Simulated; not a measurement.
# Na: a jump into a vacancy on the Na sites, part 2 of 3

The task, for Na: estimate the barrier for vacancy migration on the Na sites.

DFT PBE, scalar-relativistic, plane waves, PAW. Earlier steps stand in the parts before.

## (5) Relaxing the state after the jump

input.yaml

```yaml
crystal:
  lattice:
    - [8.3906408752, -4.1953204376, 4.1953204376]
    - [4.1953204376, -8.3906408752, -4.1953204376]
    - [8.3906408752, 4.1953204376, -4.1953204376]
  atoms:
    - { symbol: Na, position: [0.2916666667, 0.6666666667, 0.125] }
    - { symbol: Na, position: [0.0416666667, 0.6666666667, 0.875] }
    - { symbol: Na, position: [0.6666666667, 0.6666666667, 0.0] }
    - { symbol: Na, position: [0.5416666667, 0.6666666667, 0.375] }
    - { symbol: Na, position: [0.4166666667, 0.6666666667, 0.75] }
    - { symbol: Na, position: [0.9166666667, 0.6666666667, 0.25] }
    - { symbol: Na, position: [0.7916666667, 0.6666666667, 0.625] }
    - { symbol: Na, position: [0.3333333333, 0.3333333333, 0.0] }
    - { symbol: Na, position: [0.2083333333, 0.3333333333, 0.375] }
    - { symbol: Na, position: [0.0833333333, 0.3333333333, 0.75] }
    - { symbol: Na, position: [0.5833333333, 0.3333333333, 0.25] }
    - { symbol: Na, position: [0.4583333333, 0.3333333333, 0.625] }
    - { symbol: Na, position: [0.9583333333, 0.3333333333, 0.125] }
    - { symbol: Na, position: [0.8333333333, 0.3333333333, 0.5] }
    - { symbol: Na, position: [0.7083333333, 0.3333333333, 0.875] }
    - { symbol: Na, position: [0.0, 0.0, 0.0] }
    - { symbol: Na, position: [0.25, 0.0, 0.25] }
    - { symbol: Na, position: [0.125, 0.0, 0.625] }
    - { symbol: Na, position: [0.625, 0.0, 0.125] }
    - { symbol: Na, position: [0.5, 0.0, 0.5] }
    - { symbol: Na, position: [0.375, 0.0, 0.875] }
    - { symbol: Na, position: [0.875, 0.0, 0.375] }
    - { symbol: Na, position: [0.75, 0.0, 0.75] }
basis:
  ecutwfc: 420
kpoints:
  mp_grid: { grid: [4, 4, 4] }
hamiltonian:
  xc: pbe
scf:
  occupations: { method: gaussian, width: 0.1 }
output:
  forces: true
  stress: true
  eigenvalues: true
  write_density: true
  write_potential: true
  elf: true
  volumetric_format: npy
relax:
  adjacent_minimum: "off"
  f_tol: 0.02
  max_steps: 50
```

Command:

```console
$ dft run input.yaml --threads 4 --pin off --max-ram 9216MiB --backend cpu --events-out ev --progress --plain --runs-dir out
```

The program printed:

```text
Warning: output.stress: scf.convergence.dr2_threshold = 1e-7 eV (the SCF's general default) is looser than the 2.3e-9 eV advised for a printed stress (1e-10 eV for each atom of the cell: 23). What an SCF threshold leaves in a stress goes as its square root, and in the free energy as the threshold itself, and one threshold admits the most on a small cell: of the crystals measured, under no hybrid functional and no lock of the moments, on runs that ended without the residual-converged pass, on stresses that held no estimate of that error, the worst erred by over 100 MPa in a component at 1e-7 eV an atom and by under 5 at 1e-10. Every solve of this run answers to scf.convergence.dr2_threshold, and the tensor of one is reported: a single SCF on the reported geometry and on this run's grids (its basis.xc_grid and basis.ecutrho_ratio typed), with scf.convergence.dr2_threshold at 2.3e-9 eV or tighter, prints it and tightens no other solve. Else set scf.convergence.dr2_threshold to 2.3e-9 eV or tighter. The threshold is an SCF's pass mark: one that does not reach it within its budget of iterations ends unconverged, or closes short of it on a stop that the run arms, and scf.convergence.dr2_threshold's page says what that costs each kind of run
Warning: RAYON_NUM_THREADS=4 ignored (pool sized by the plan → 4); use --threads N
Engine: dft, aarch64-unknown-linux-gnu
Pseudopotentials: kind: paw
Pseudopotential: Na, paw, valence charge 9, recommended cutoff 420 eV (normal), Na.paw
Functional definition: PBE
  parameter kappa = 0.804
  parameter beta = 0.06672455060314922
  exchange = pbe_x(kappa = kappa, mu = beta*pi^2/3)
  correlation = pbe_c(beta = beta)
Crystal: 23 atoms, lattice volume = 886.088 Å³
Basis set: ecut = 420 eV, 17335 PW (Γ), exchange–correlation on 144×144×144 points (8 copies of the dense FFT grid, shifted against one another)
Bands: 127, of which v1, the nominal top of the filled ones, is band 104 counted from 1 (103 counted from 0)
Symmetry: 4 space group operations
Space group: C2/m (ITA 12), of the structure as read, at distance tolerance 9.6e-5 Å
k-points: 24 of 64
Non-local potential: Na, projectors of the file, l = 0: 3, l = 1: 2, l = 2: 1
PAW form: soft (Blöchl's): semilocal exchange-correlation on the pseudo side does not see the compensation charge
PAW one-centre angular grid: Na, 110 points (default); XC on 64 Gauss nodes
Initial density: superposition of atomic densities (neutral atoms: chi_scale 0, normalization atom), corrected by the library's trained network
Initial wavefunctions: pseudopotential atomic-orbital guess
Functional: x = pbe(κ = 0.804, μ = 0.2195149727645171), c = pbe(β = 0.06672455060314922)
SCF iter   1: F=—  HF=-34187.197067 eV  |F-HF|=—  |Δ(HF+E_count)|=         —  Δρ=7.08e-4  dr2=3.72e-2  ethr=1.77e-3  ⟨swp⟩=9.0  Hψ=12262  notcnv=0  defer=4
preconditioner: auto → LDOS  [metal: Δε(μ)=0.011 eV  Ē_g=3.080 eV  σ=0.100 eV  W_gap=0.06  n_scr=152 (ndim 8)  ℏωp=6.0 eV  f_vac=0.016  D(μ)=12.04/eV (n_scr^D=62)  β→1.0]
SCF iter   2: F=—  HF=-34187.183439 eV  |F-HF|=—  |Δ(HF+E_count)|=   1.36e-2  Δρ=5.95e-4  dr2=2.00e-3  ethr=1.80e-5  ⟨swp⟩=2.1  Hψ=5531  notcnv=0  defer=4
SCF iter   3: F=—  HF=-34187.182757 eV  |F-HF|=—  |Δ(HF+E_count)|=   6.82e-4  Δρ=3.93e-4  dr2=7.70e-4  ethr=9.65e-7  ⟨swp⟩=2.0  Hψ=5218  notcnv=0  defer=4
SCF iter   4: F=—  HF=-34187.182275 eV  |F-HF|=—  |Δ(HF+E_count)|=   4.82e-4  Δρ=2.58e-5  dr2=2.26e-5  ethr=3.72e-7  ⟨swp⟩=2.0  Hψ=5208  notcnv=0  defer=4
iter 5 did not close the SCF: its close was put off for the readings that it lacked (scf_convergence_deferred on its scf_iter line)
SCF iter   5: F=-34187.182277 eV  HF=-34187.182277 eV  |F-HF|=1.24e-7  |Δ(HF+E_count)|=   1.41e-6  Δρ=5.33e-6  dr2=5.07e-7  ethr=1.09e-8  ⟨swp⟩=2.0  Hψ=3029  notcnv=0  defer=4
SCF iter   6: F=-34187.182277 eV  HF=-34187.182277 eV  |F-HF|=2.10e-8  |Δ(HF+E_count)|=   2.34e-7  Δρ=2.12e-6  dr2=4.70e-8  ethr=2.45e-10  ⟨swp⟩=14.5  Hψ=25126  notcnv=0
SCF 1 converged in 6 iterations: F = -34187.182277 eV  dr2 = 4.70e-8
relax step   1: F+E_penalty+E_count = -34187.18227673 eV  Δ(F+E_penalty+E_count) = +0.000e0 eV  max|allowed force component| = 3.629e-2 eV/Å  Δτ_max = 0.0000 Å  (6 SCF iters, dr2 threshold 1.00e-5 eV, accepted)
[... from here on, the SCF cycles and remarks between the steps are left out ...]
relax step   2: F+E_penalty+E_count = -34187.19592748 eV  Δ(F+E_penalty+E_count) = -1.365e-2 eV  max|allowed force component| = 3.279e-2 eV/Å  Δτ_max = 0.0252 Å  (4 SCF iters, accepted)
relax step   3: F+E_penalty+E_count = -34187.26204402 eV  Δ(F+E_penalty+E_count) = -6.612e-2 eV  max|allowed force component| = 2.914e-2 eV/Å  Δτ_max = 0.1948 Å  (8 SCF iters, accepted)
relax step   4: F+E_penalty+E_count = -34187.27979497 eV  Δ(F+E_penalty+E_count) = -1.775e-2 eV  max|allowed force component| = 1.006e-2 eV/Å  Δτ_max = 0.1080 Å  (6 SCF iters, dr2 threshold 6.71e-7 eV, accepted)
relax step   5: F+E_penalty+E_count = -34187.27979507 eV  Δ(F+E_penalty+E_count) = -9.378e-8 eV  max|allowed force component| = 1.004e-2 eV/Å  Δτ_max = 0.0000 Å  (3 SCF iters, accepted)
relax step   6: F+E_penalty+E_count = -34187.28268112 eV  Δ(F+E_penalty+E_count) = -2.886e-3 eV  max|allowed force component| = 8.716e-3 eV/Å  Δτ_max = 0.1096 Å  (7 SCF iters, accepted)
relax step   7: F+E_penalty+E_count = -34187.28331540 eV  Δ(F+E_penalty+E_count) = -6.343e-4 eV  max|allowed force component| = 5.094e-3 eV/Å  Δτ_max = 0.0264 Å  (6 SCF iters, accepted)
SCF converged after 6 iterations
Free energy (F): -34187.283315 eV
Harris-Foulkes:  -34187.283315 eV  (|F-HF|=2.29e-8)
Internal energy: -34187.222657 eV  (E = F + TS)
E sigma→0 (E₀):  -34187.252986 eV
Entropy (-TS):   -0.060659 eV (-2.637 meV/atom)
Fermi energy:    1.619655 eV
--- Per-component energies (eV) ---
  E_band       = -5584.621198
  E_kinetic    = 2762.409738
  E_local      = -33583.994819  (includes V_loc(G=0)·N_el)
  E_nonlocal   = 2647.139204
  E_hartree    = 12320.063679
  E_xc         = -881.013751
  E_vxc        = -1131.947642  (∫ρ·V_xc dr)
  E_paw        = -6052.811653  (= ΣΔE_a)
  E_vpaw       = -918.350774  (= ΣTr[D̂ρ^β])
  E_aug_tail   = -0.000701  (compensation charges beyond the density's cutoff)
  E_ewald      = -11399.014355
  E_smearing   = -0.060659  (= −TS)
  E_closure    = -0.000000  (closes the sum)
  Σ components = -34187.283315   (vs F -34187.283315, Δ=0.00e0)
--- Forces (eV/Å), atoms counted from 1 ---
  atom   1  Na    -0.00152849     0.00061912    -0.00061912
  atom   2  Na     0.00152849    -0.00061912     0.00061912
  atom   3  Na     0.00000000     0.00000000     0.00000000
  atom   4  Na     0.00095647    -0.00124132     0.00124132
  atom   5  Na    -0.00342872     0.00227635    -0.00227635
  atom   6  Na     0.00342872    -0.00227635     0.00227635
  atom   7  Na    -0.00095647     0.00124132    -0.00124132
  atom   8  Na     0.00000000    -0.00156564    -0.00156564
  atom   9  Na    -0.00335774    -0.00451717     0.00178823
  atom  10  Na     0.00509445     0.00168718    -0.00269105
  atom  11  Na    -0.00509445    -0.00269105     0.00168718
  atom  12  Na     0.00335774     0.00178823    -0.00451717
  atom  13  Na    -0.00043290    -0.00238779     0.00184108
  atom  14  Na     0.00000000     0.00082942     0.00082942
  atom  15  Na     0.00043290     0.00184108    -0.00238779
  atom  16  Na     0.00000000     0.00156564     0.00156564
  atom  17  Na    -0.00509445    -0.00168718     0.00269105
  atom  18  Na     0.00335774     0.00451717    -0.00178823
  atom  19  Na    -0.00043290    -0.00184108     0.00238779
  atom  20  Na     0.00000000    -0.00082942    -0.00082942
  atom  21  Na     0.00043290     0.00238779    -0.00184108
  atom  22  Na    -0.00335774    -0.00178823     0.00451717
  atom  23  Na     0.00509445     0.00269105    -0.00168718
  max |Σ_I F_I| component: 1.73e-18 eV/Å
--- Stress (GPa, compression-positive) ---
       -0.197246      -0.021572       0.021572
       -0.021572      -0.153400      -0.040046
        0.021572      -0.040046      -0.153400
  P = ⅓ Tr σ = -0.1680 GPa (-1.680 kbar)
--- Band table (eV; the first three rows and the last of 24) ---
  k-point 0: bands = ["-51.4853", "-51.4853", "-51.4660", "-51.4660", "-51.4658", "-51.4658", "-51.4634", "-51.4634", "-51.4538", "-51.4533", "-51.4533", "-51.4533", "-51.4517", "-51.4517", "-51.4516", "-51.4513", "-51.4335", "-51.4335", "-51.4322", "-51.4322", "-51.4287", "-51.4082", "-51.4082", "-23.4084", "-23.4082", "-23.4081", "-23.4078", "-23.4069", "-23.4064", "-23.3957", "-23.3936", "-23.3934", "-23.3933", "-23.3909", "-23.3904", "-23.3900", "-23.3890", "-23.3889", "-23.3879", "-23.3874", "-23.3864", "-23.3862", "-23.3861", "-23.3856", "-23.3850", "-23.3849", "-23.3837", "-23.3826", "-23.3825", "-23.3823", "-23.3818", "-23.3816", "-23.3811", "-23.3793", "-23.3793", "-23.3768", "-23.3754", "-23.3750", "-23.3749", "-23.3699", "-23.3690", "-23.3682", "-23.3674", "-23.3672", "-23.3667", "-23.3657", "-23.3648", "-23.3641", "-23.3636", "-23.3627", "-23.3627", "-23.3551", "-23.3543", "-23.3543", "-23.3520", "-23.3514", "-23.3513", "-23.3498", "-23.3492", "-23.3490", "-23.3483", "-23.3478", "-23.3478", "-23.3474", "-23.3462", "-23.3449", "-23.3282", "-23.3281", "-23.3270", "-23.3269", "-23.3262", "-23.3262", "-1.6257", "-0.0181", "0.0209", "0.2781", "0.3059", "0.4268", "0.4400", "0.4900", "0.5682", "0.9615", "0.9642", "1.0326", "1.1170", "1.8130", "1.8957", "1.8959", "1.9328", "2.8044", "2.9222", "3.3061", "3.3989", "3.8648", "3.8773", "3.9279", "3.9333", "4.3605", "4.3708", "4.3761", "4.3769", "4.4091", "4.4408", "4.5696", "4.6490", "4.6929", "4.7170"]
[... 3 lines left out ...]
--- Relaxed structure (7 steps of the walk, 7 accepted, 0 SCFs on fresh bases) ---
  F+E_penalty+E_count = -34187.28331540 eV   max|allowed force component| = 5.094e-3 eV/Å
  atoms:
    - { symbol: Na, position: [0.2908456865474866, 0.6666666666666666, 0.16656623925681222] }
    - { symbol: Na, position: [0.04248764678584649, 0.6666666666666666, 0.8334337607431879] }
    - { symbol: Na, position: [0.6666666666666667, 0.6666666666666667, -2.6499322193792704e-17] }
    - { symbol: Na, position: [0.5252337208326979, 0.6666666666666666, 0.3878074732882871] }
    - { symbol: Na, position: [0.42581027794104265, 0.6666666666666667, 0.772756768441694] }
    - { symbol: Na, position: [0.907523055392291, 0.6666666666666665, 0.22724323155830628] }
    - { symbol: Na, position: [0.8080996125006356, 0.6666666666666667, 0.612192526711713] }
    - { symbol: Na, position: [0.32291346676487653, 0.354173066470247, -5.551115123125783e-17] }
    - { symbol: Na, position: [0.20235658639893828, 0.367804038695435, 0.3817223132474218] }
    - { symbol: Na, position: [0.08252557403889782, 0.30900310878150616, 0.7450411209489753] }
    - { symbol: Na, position: [0.608471317179596, 0.30900310878150616, 0.25495887905102477] }
    - { symbol: Na, position: [0.4298393749056267, 0.367804038695435, 0.6182776867525782] }
    - { symbol: Na, position: [0.962013712191191, 0.32716665888528995, 0.11784116654896234] }
    - { symbol: Na, position: [0.8368649968180721, 0.3262700063638563, 0.5] }
    - { symbol: Na, position: [0.7108196289235191, 0.32716665888529006, 0.8821588334510381] }
    - { symbol: Na, position: [0.010419866568456733, -0.020839733136913507, -1.734723475976807e-18] }
    - { symbol: Na, position: [0.25080775929443555, 0.024330224551827352, 0.2549588790510251] }
    - { symbol: Na, position: [0.13097674693439493, -0.034470705362101534, 0.6182776867525782] }
    - { symbol: Na, position: [0.6225137044098142, 0.006166674448043363, 0.11784116654896214] }
    - { symbol: Na, position: [0.49646833651526134, 0.00706332696947724, 0.5] }
    - { symbol: Na, position: [0.37131962114214234, 0.0061666744480433355, 0.8821588334510378] }
    - { symbol: Na, position: [0.9034939584277066, -0.034470705362101534, 0.3817223132474218] }
    - { symbol: Na, position: [0.7248620161537374, 0.024330224551827373, 0.7450411209489753] }
```

It took 6.5 min on 4 threads of Arm Neoverse V1, shared host; peak memory 3.3 GiB.

Step by step:

```csv
step,energy from step 1 (eV/cell),largest force component (eV/Å)
1,0.0000,0.0363
2,-0.0137,0.0328
3,-0.0798,0.0291
4,-0.0975,0.0101
5,-0.0975,0.0100
6,-0.1004,0.0087
7,-0.1010,0.0051
```

Step 1 is the start.

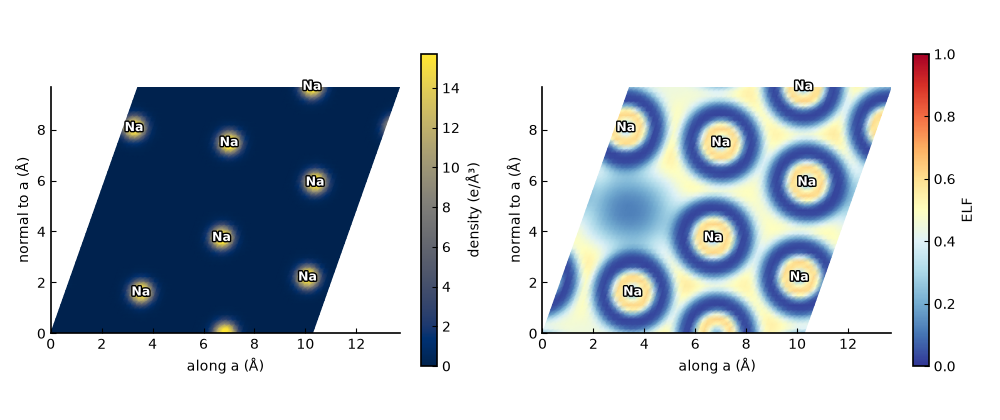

Density (left) and ELF (right) in a lattice plane of the grid's cell (edges 10.28 and 10.28 Å, at 0.667 of the third edge), which holds Na. Only atoms in the plane are labelled; the density scale stops at 15.71 e/Å³. Both are smooth fields of the valence electrons: close to the nuclei they are not physical.

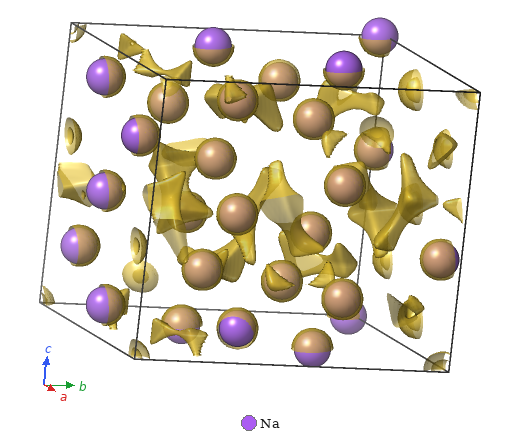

Surface of ELF = 0.56, drawn in one cell.

The highest ELF values outside the cores: 0.62 between the atoms, 2.2 Å from Na.

(Continued in part 3 of 3.)
